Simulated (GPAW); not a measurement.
# Optical spectrum of CaF2 (Fluorite), level by level, part 2 of 2

How far do the settings move the optical read-outs of CaF2 (Fluorite)?

GPAW 26.7.0; DFT, PBE, plane-wave PAW (GPAW data sets), scalar-relativistic, RPA, optical limit.

So far. Step 6 (ALDA kernel): ε∞ goes from 2.16 to 2.24 and the main peak goes from 10.7 to 10.4 eV, at about the same cost with the bands' step included (this step alone took 13 s, against 11 s). Step 6 (ALDA kernel): The Im ε (base run) has its highest peak at 10.7 eV. 

### 7. ALDA kernel with scissors of 0.5 eV (continued)

Level of this step: DFT, PBE, plane-wave PAW (GPAW data sets), scalar-relativistic, linear-response TDDFT with the ALDA kernel, optical limit (GPAW).

The runs together. The Im ε by photon energy; read off at these points:

| photon energy (eV) | base run | ALDA kernel with scissors of 0.5 eV |
| --- | --- | --- |
| 0.0 | 0 | 0 |
| 1.0 | 0.00171 | 0.00164 |
| 2.0 | 0.00362 | 0.00344 |
| 3.0 | 0.00596 | 0.00561 |
| 4.0 | 0.00917 | 0.00850 |
| 5.0 | 0.0141 | 0.0128 |
| 6.0 | 0.0233 | 0.0200 |
| 7.0 | 0.0482 | 0.0354 |
| 8.0 | 0.349 | 0.143 |
| 9.0 | 0.742 | 0.767 |
| 10.0 | 3.69 | 1.95 |
| 10.7 | 4.18 | 4.63 |
| 11.0 | 3.25 | 4.66 |
| 12.0 | 2.06 | 2.58 |
| 13.0 | 0.718 | 1.30 |

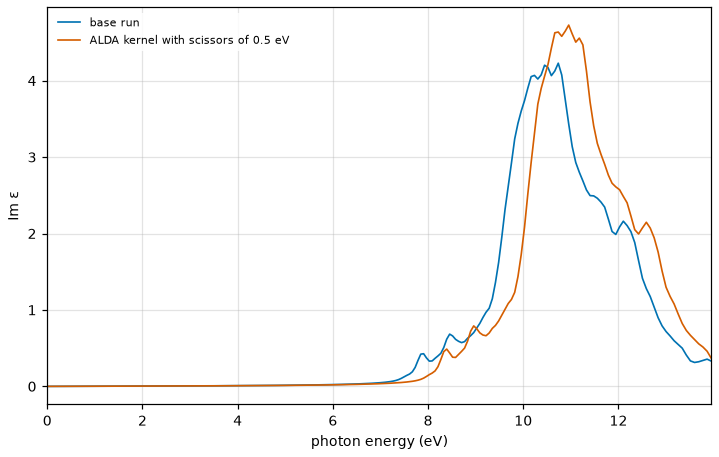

Im ε against photon energy.

ε∞ goes from 2.16 to 2.20 and the main peak goes from 10.7 to 10.9 eV, at about the same cost with the bands' step included (this step alone took 13 s, against 11 s). Kernel and scissors change together here, so their effects are mixed.

### 8. ALDA kernel with scissors of 1 eV

df.py

```python
from gpaw.response.df import DielectricFunction

df = DielectricFunction('full.gpw', frequencies={'type': 'nonlinear', 'domega0': 0.03, 'omega2': 8},
                        ecut=70,
                        eta=0.12,
                        nbands=37,
                        eshift=1,
                        txt='df.txt')
for direction in ['x']:
    df.get_dielectric_function(xc='ALDA', direction=direction, filename=f'df_{direction}.csv')
```

Started as:

```
OMP_NUM_THREADS=1 python df.py
```

The program printed:

```text
Using integrator: PointIntegrator
NonLinearFrequencyDescriptor(from 0.000 to 77.231 eV, 516 points)
Nonperiodic BCs:  [False False False]
Using integrator: PointIntegrator
NonLinearFrequencyDescriptor(from 0.000 to 77.231 eV, 516 points)
Nonperiodic BCs:  [False False False]

Calculating chi0 body with:
    Ground state adapter containing:
    Number of spins: 1
    Number of kpoints: 1000
    Number of irreducible kpoints: 47
    Number of completely occupied states: 12
    Number of partially occupied states: 12

    Linear response parametrization:
    q_c: [0.0, 0.0, 0.0]
[...]
Calculating chi0 optical extensions with:
    Ground state adapter containing:
    Number of spins: 1
    Number of kpoints: 1000
    Number of irreducible kpoints: 47
    Number of completely occupied states: 12
    Number of partially occupied states: 12

    Linear response parametrization:
    Number of frequency points: 516
    Planewave cutoff: 70.0
    Number of bands: 37
    Number of planewaves: 59
    Broadening (eta): 0.12
Integrating chi0 head and wings.

Symmetries of q_c:
    Direct symmetries (Uq -> q): 48
    Indirect symmetries (TUq -> q): 0
In total 48 allowed symmetries.

47 groups of equivalent kpoints. 95.3% reduction.

Integral kind: spectral function wings
```

It took 12 s on 1 thread of Arm Neoverse V1, shared host; peak memory 0.55 GiB.

Read-outs, printed or worked out from the files:

| Item | Value |
| --- | --- |
| electronic dielectric constant ε∞, mean over x, y and z (by symmetry where fewer were run) | 2.159 |
| main peak of Im epsilon, first axis | 11.44 eV |

The Im ε has structure finer than the step of the table below, so its rows give means over 1 eV, whole bins alone (the curve runs from 0 to 14.0 eV). Peaks (eV: height): base run 10.7: 4.23; ALDA kernel with scissors of 1 eV 11.5: 4.70.

The runs together. Im ε against photon energy; means over each step:

```
photon energy (eV)  base run  ALDA kernel with scissors of 1 eV
                 1   0.00172                            0.00144
                 2   0.00364                            0.00302
                 3   0.00600                            0.00489
                 4   0.00924                            0.00731
                 5    0.0143                             0.0108
                 6    0.0238                             0.0163
                 7    0.0563                             0.0267
                 8     0.374                             0.0637
                 9     0.852                              0.429
                10      3.43                              0.986
                11      3.34                               3.91
                12      2.09                               3.54
                13     0.793                               2.06
```

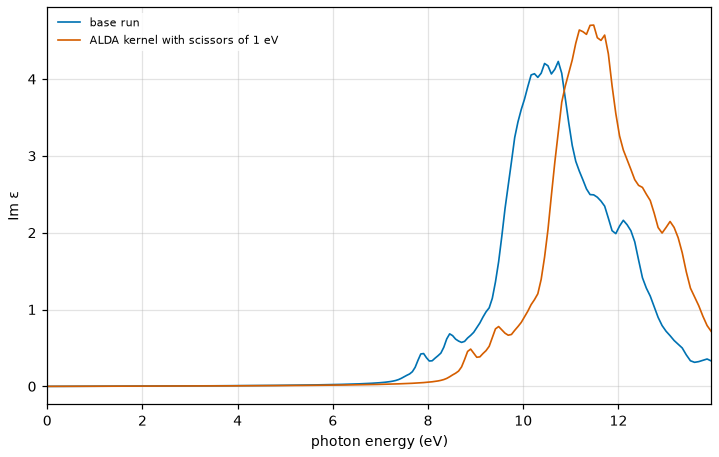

Im ε, plotted against photon energy.

ε∞ stays at 2.16 and the main peak goes from 10.7 to 11.4 eV, at about the same cost with the bands' step included (this step alone took 12 s, against 11 s). Kernel and scissors change together here, so their effects are mixed.

### 9. The ladder

Times include the step that made the bands; memory is that of the last step alone.

Times are for 1 thread of Arm Neoverse V1, shared host. Results by setting:

```
no.                                  run  electronic dielectric constant ε∞, mean over x, y and z (by symmetry where fewer were run)  time  memory (GiB)
  1             dielectric function, RPA                                                                                       2.160  73 s          0.28
  2                     scissors of 2 eV                                                                                       2.019  73 s          0.28
  3                     scissors of 3 eV                                                                                       1.963  73 s          0.28
  4                          ALDA kernel                                                                                       2.242  74 s          0.55
  5  ALDA kernel with scissors of 0.5 eV                                                                                       2.199  74 s          0.55
  6    ALDA kernel with scissors of 1 eV                                                                                       2.159  74 s          0.55
```

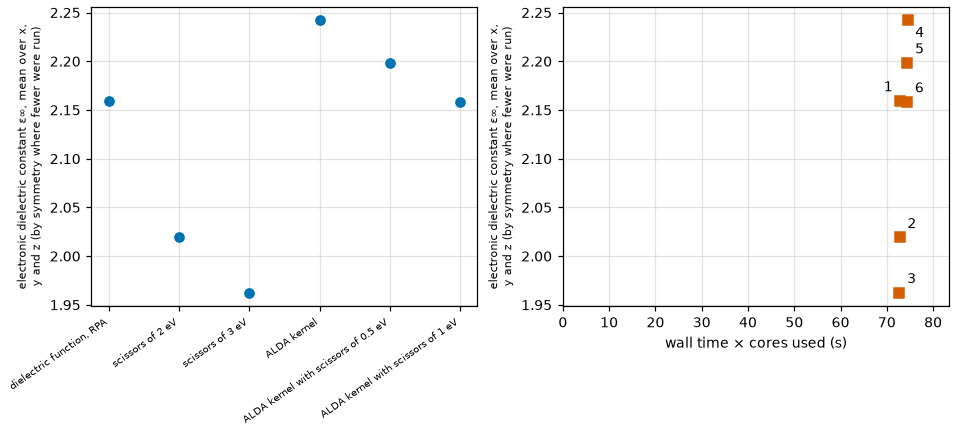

The series as plots; the last panel sets the first result against cost, with the runs numbered as in the table.

### 10. What came out

| Quantity | Value |
| --- | --- |
| electronic dielectric constant ε∞, mean over x, y and z (by symmetry where fewer were run) (RPA) | 2.16 |
| main peak of Im epsilon, first axis | 10.7 eV |

ε∞ moves most in “scissors of 3 eV” (-9 %), “scissors of 2 eV” (-7 %) and “ALDA kernel” (+4 %). It changes by under 1 % in “ALDA kernel with scissors of 1 eV”. On the mesh the gap is 7.28 eV and the least direct gap 7.54 eV, so on this mesh the band edges lie at different points. Across the runs of step 9 the electronic dielectric constant ε∞, mean over x, y and z (by symmetry where fewer were run) runs from 1.96 (scissors of 3 eV) to 2.24 (ALDA kernel). In the base spectrum excitons and phonon-assisted transitions are missing; PBE gaps are as a rule too small, which pulls the onset down and ε∞ up. The sum runs over mesh points, so small or evenly spaced maxima can still be ripples of the mesh. In this version of GPAW the matrix elements of the optical limit are incomplete, which can lower ε − 1 by up to a tenth where first-row anions or d states rule, and shift it by more in d metals.

[Machine, clock and banner lines and Python warnings are left out of the logs.]

[Logs are printed without paths, hosts, clocks, repeated set-up lines and the standing remarks that a program may print on its own settings, such as how far it seeks lower states.]

[Hosts, paths, dates, database ids (printed as entryN), source tags and the programs' standing remarks are cut or masked in the printed files.]
